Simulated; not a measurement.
HgPd: geometry relaxation (part 1 of 2)

HgPd (P4/mmm, 2 atoms in the cell), computed with DFT PBE, scalar-relativistic, plane waves, PAW, no spin polarisation.

The structure derives from an entry of the Crystallography Open Database.

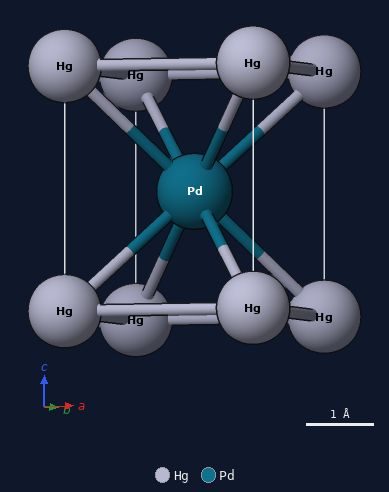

Fig. 1: The starting structure (ball-and-stick view of the cell of the calculation, seen at an oblique angle).

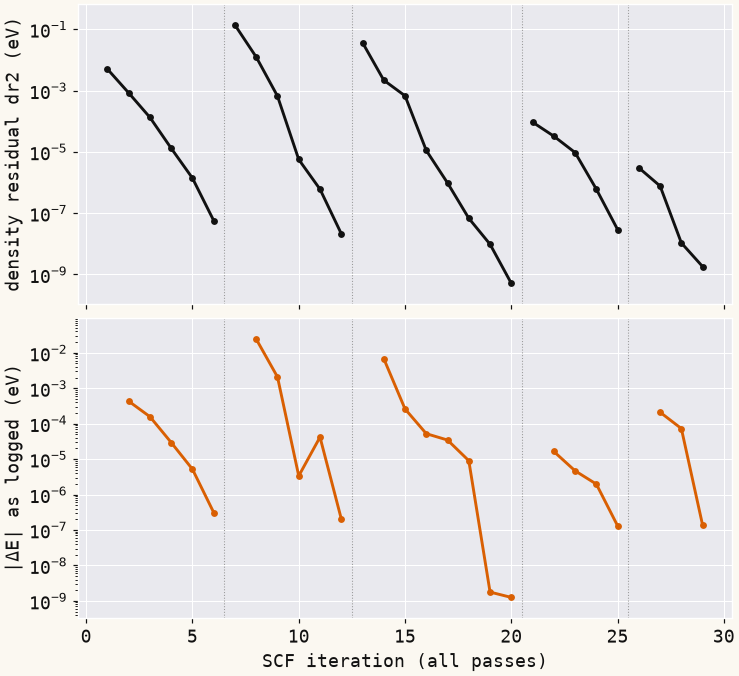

Fig. 2: Convergence of the self-consistent field: density residual dr2 and size of the energy change against the SCF iteration. The dotted lines part the SCF passes of the relaxation: geometry steps, rejected trials and re-solves on a re-selected basis. The 5 passes take 4 to 8 iterations each, 29 in all.

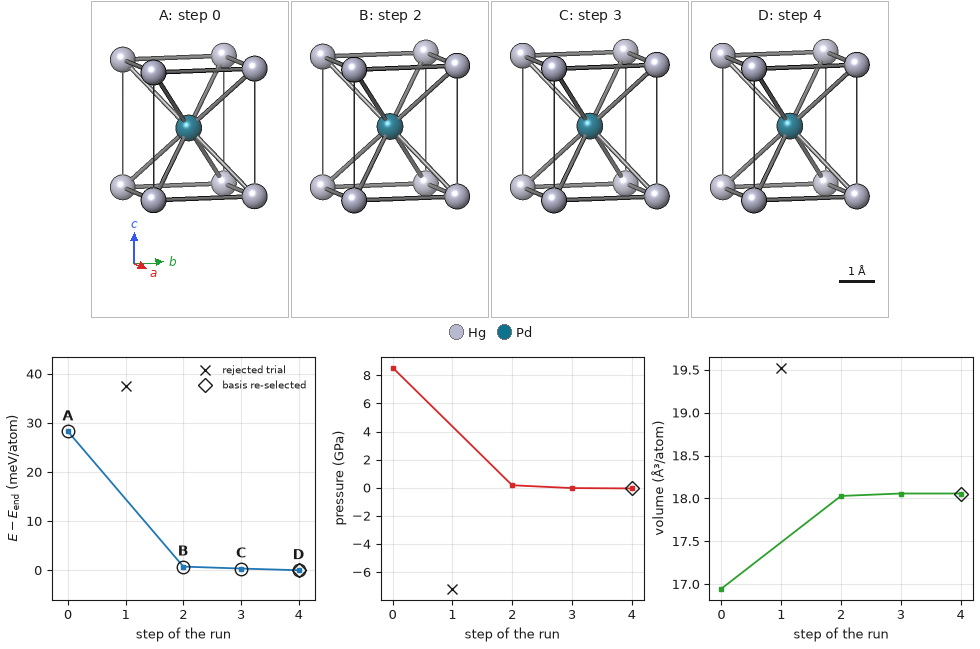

Fig. 3: Frames of the relaxation (ball-and-stick view of the cell of the calculation, seen slightly off an axis) above the curves, on which the letters mark them (the first geometry is step 0 here and step 1 in the log).

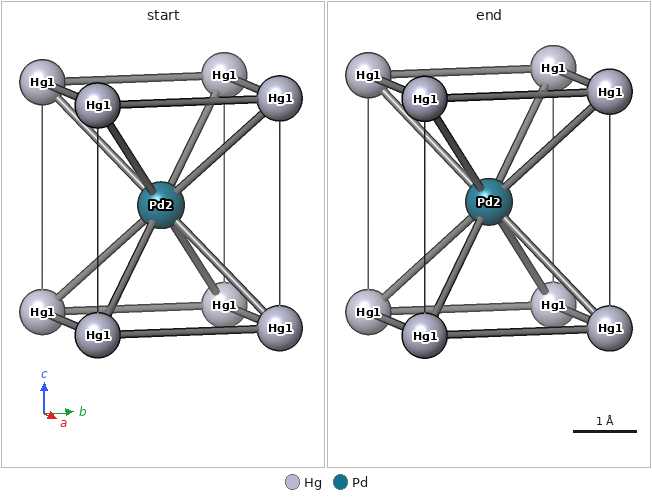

Fig. 4: Before (left) and after (right) the relaxation, at one scale (ball-and-stick view of the cell of the calculation, seen slightly off an axis). The atoms keep their places relative to the cell (all moves are under 0.005 Å). The drawn cell changes as follows: a = b 3.030 → 3.081 Å (+1.7 %), c 3.692 → 3.805 Å (+3.1 %); the volume changes by +6.5 %. Among the contacts that change: Hg1–Pd2 2.828 → 2.892 Å, Hg1–Hg1 3.030 → 3.081 Å, Pd2–Pd2 3.030 → 3.081 Å. The space group stays P4/mmm (No. 123). After 3 geometry steps the energy has fallen by 27.9 meV per atom. All forces vanish by symmetry, so only the cell relaxes. The pressure goes from 8.55 to −0.05 GPa. The line search rejected the trial step at point 1 (counted from 0) and went back. A last SCF at the same geometry on a re-selected plane-wave basis shifts the energy by −0.3 meV per atom. (Atoms are counted from 1 in the order of the input.)

The input that produced these results follows, with the program's output.

Input:
```yaml
crystal:
  lattice:
    - [3.0299519212, 0.0, 0.0]
    - [0.0, 3.0299519212, 0.0]
    - [0.0, 0.0, 3.6919992248]
  atoms:
    - { symbol: Hg, position: [0.0, 0.0, 0.0] }
    - { symbol: Pd, position: [0.5, 0.5, 0.5] }
basis:
  ecutwfc: 420
kpoints:
  mp_grid: { grid: [6, 6, 6] }
hamiltonian:
  xc: pbe
scf:
  occupations: { method: gaussian, width: 0.1 }
output:
  forces: true
  stress: true
  eigenvalues: true
relax:
  adjacent_minimum: "off"
  f_tol: 0.05
  max_steps: 80
  cell: { stress_tol: 0.5 }
```

Command:
```bash
dft run input.yaml --threads 2 --pin off --max-ram 5632MiB --backend cpu --events-out ev --progress --plain --runs-dir out
```

Log:
```
Engine: dft, aarch64-unknown-linux-gnu
Pseudopotentials: kind: paw
Pseudopotential: Hg, paw, valence charge 20, recommended cutoff 420 eV (normal), Hg.paw
Pseudopotential: Pd, paw, valence charge 18, recommended cutoff 420 eV (normal), Pd.paw
Functional definition: PBE
  parameter kappa = 0.804
  parameter beta = 0.06672455060314922
  exchange = pbe_x(kappa = kappa, mu = beta*pi^2/3)
  correlation = pbe_c(beta = beta)
Crystal: 2 atoms, lattice volume = 33.895 Å³
Basis set: ecut = 420 eV, 629 PW (Γ), exchange–correlation on 48×48×50 points (8 copies of the dense FFT grid, shifted against one another)
Bands: 23, of which v1, the nominal top of the filled ones, is band 19 counted from 1 (18 counted from 0)
Symmetry: 16 space group operations
Space group: P4/mmm (ITA 123), of the structure as read, at distance tolerance 3.2e-5 Å
k-points: 40 of 216
Non-local potential: Hg, projectors of the file, l = 0: 3, l = 1: 2, l = 2: 2, l = 3: 1
Non-local potential: Pd, projectors of the file, l = 0: 2, l = 1: 2, l = 2: 2, l = 3: 1
PAW form: soft (Blöchl's): semilocal exchange-correlation on the pseudo side does not see the compensation charge
PAW one-centre angular grid: Hg, 590 points (default); XC on 64 Gauss nodes
PAW one-centre angular grid: Pd, 590 points (default); XC on 64 Gauss nodes
Initial density: superposition of atomic densities (neutral atoms: chi_scale 0, normalization atom), corrected by the library's trained network
Initial wavefunctions: pseudopotential atomic-orbital guess
Functional: x = pbe(κ = 0.804, μ = 0.2195149727645171), c = pbe(β = 0.06672455060314922)
SCF iter   1: F=—  HF=-20786.582424 eV  |F-HF|=—  |Δ(HF+E_count)|=         —  Δρ=4.96e-3  dr2=5.02e-3  ethr=1.77e-3  ⟨swp⟩=5.0  Hψ=3626  notcnv=0
preconditioner: auto → Kerker (q_TF=auto, 2.781 Å⁻¹)  [metal: Δε(μ)=0.070 eV  Ē_g=11.406 eV  σ=0.100 eV  W_gap=0.36  n_scr=14 (ndim 8)  ℏωp=29.9 eV  f_vac=0.000  D(μ)=1.08/eV (n_scr^D=6)]
SCF iter   2: F=—  HF=-20786.582855 eV  |F-HF|=—  |Δ(HF+E_count)|=   4.31e-4  Δρ=2.36e-3  dr2=8.38e-4  ethr=1.32e-5  ⟨swp⟩=2.0  Hψ=1474  notcnv=0
SCF iter   3: F=—  HF=-20786.582698 eV  |F-HF|=—  |Δ(HF+E_count)|=   1.57e-4  Δρ=6.40e-4  dr2=1.33e-4  ethr=2.21e-6  ⟨swp⟩=2.2  Hψ=1507  notcnv=0
SCF iter   4: F=—  HF=-20786.582668 eV  |F-HF|=—  |Δ(HF+E_count)|=   2.94e-5  Δρ=1.83e-4  dr2=1.31e-5  ethr=3.49e-7  ⟨swp⟩=2.1  Hψ=1194  notcnv=0
SCF iter   5: F=—  HF=-20786.582673 eV  |F-HF|=—  |Δ(HF+E_count)|=   5.18e-6  Δρ=4.76e-5  dr2=1.39e-6  ethr=3.45e-8  ⟨swp⟩=2.1  Hψ=1182  notcnv=0
SCF iter   6: F=-20786.582673 eV  HF=-20786.582673 eV  |F-HF|=1.19e-8  |Δ(HF+E_count)|=   3.11e-7  Δρ=1.30e-5  dr2=5.72e-8  ethr=2.63e-10  ⟨swp⟩=3.6  Hψ=3461  notcnv=0
SCF 1 converged in 6 iterations: F = -20786.582673 eV  dr2 = 5.72e-8
  greatest PAW one-centre occupation: 1.000 electrons in one spin orbital (limit 2), on the Hg atom at site 0 (counted from 0), in its partial waves of l = 0
relax step   1: F+E_penalty+E_count = -20786.58267311 eV  Δ(F+E_penalty+E_count) = +0.000e0 eV  max|allowed force component| = 0.000e0 eV/Å  Δτ_max = 0.0000 Å  P = +8.551 GPa  Ω = 33.895 Å³  (6 SCF iters, dr2 threshold 1.00e-7 eV, accepted)
Crystal: 2 atoms, lattice volume = 39.053 Å³
Basis set: ecut = 420 eV, 773 PW (Γ), exchange–correlation on 48×48×50 points (8 copies of the dense FFT grid, shifted against one another)
Initial density: handed on by an earlier stage of this run
Initial wavefunctions: those handed on with the density
iter 1 solved again at ethr=3.56e-4 eV; its pass at ethr=3.10e-3 eV (dr2=1.35e-1 eV) is discarded
SCF iter   1: F=—  HF=-20786.590510 eV  |F-HF|=—  |Δ(HF+E_count)|=         —  Δρ=1.51e-2  dr2=1.37e-1  ethr=3.56e-4  ⟨swp⟩=1.0  Hψ=4666  notcnv=0
preconditioner: auto → none  [insulator: Δε(μ)=0.119 eV  Ē_g=10.312 eV  σ=0.100 eV  W_gap=0.55  n_scr=14 (ndim 8)  ℏωp=27.9 eV  f_vac=0.000  D(μ)=1.10/eV (n_scr^D=6)  ε∞_Penn≈8.3]
SCF iter   2: F=—  HF=-20786.566201 eV  |F-HF|=—  |Δ(HF+E_count)|=   2.43e-2  Δρ=4.86e-3  dr2=1.24e-2  ethr=3.56e-4  ⟨swp⟩=2.0  Hψ=1148  notcnv=0
SCF iter   3: F=—  HF=-20786.564123 eV  |F-HF|=—  |Δ(HF+E_count)|=   2.08e-3  Δρ=1.21e-3  dr2=6.60e-4  ethr=3.25e-5  ⟨swp⟩=1.3  Hψ=1011  notcnv=0
SCF iter   4: F=—  HF=-20786.564120 eV  |F-HF|=—  |Δ(HF+E_count)|=   3.35e-6  Δρ=2.00e-4  dr2=5.64e-6  ethr=1.74e-6  ⟨swp⟩=1.9  Hψ=1421  notcnv=0
SCF iter   5: F=—  HF=-20786.564162 eV  |F-HF|=—  |Δ(HF+E_count)|=   4.17e-5  Δρ=5.23e-5  dr2=6.06e-7  ethr=1.48e-8  ⟨swp⟩=2.1  Hψ=1485  notcnv=0
SCF iter   6: F=-20786.564162 eV  HF=-20786.564162 eV  |F-HF|=1.30e-8  |Δ(HF+E_count)|=   2.07e-7  Δρ=8.01e-6  dr2=2.15e-8  ethr=5.26e-10  ⟨swp⟩=5.3  Hψ=3644  notcnv=0
SCF 2 converged in 6 iterations: F = -20786.564162 eV  dr2 = 2.15e-8
relax step   2: F+E_penalty+E_count = -20786.56416185 eV  Δ(F+E_penalty+E_count) = +1.851e-2 eV  max|allowed force component| = 1.755e-29 eV/Å  Δτ_max = 0.0000 Å  P = -7.179 GPa  Ω = 39.053 Å³  energy of the carried Pulay correction = -2.020e-3 eV  (6 SCF iters, dr2 threshold 2.00e-7 eV, rejected (line search))
Crystal: 2 atoms, lattice volume = 36.058 Å³
Basis set: ecut = 420 eV, 693 PW (Γ), exchange–correlation on 48×48×50 points (8 copies of the dense FFT grid, shifted against one another)
iter 1 solved again at ethr=9.60e-5 eV; its pass at ethr=3.10e-3 eV (dr2=3.65e-2 eV) is discarded
```

The PBE cell relaxation behind this (2 atoms in its input) took 5.2 s of wall time on 2 threads of Arm Neoverse V1, with a peak memory of 0.32 GiB. The host was shared, so the time is rough. The program was a development build.
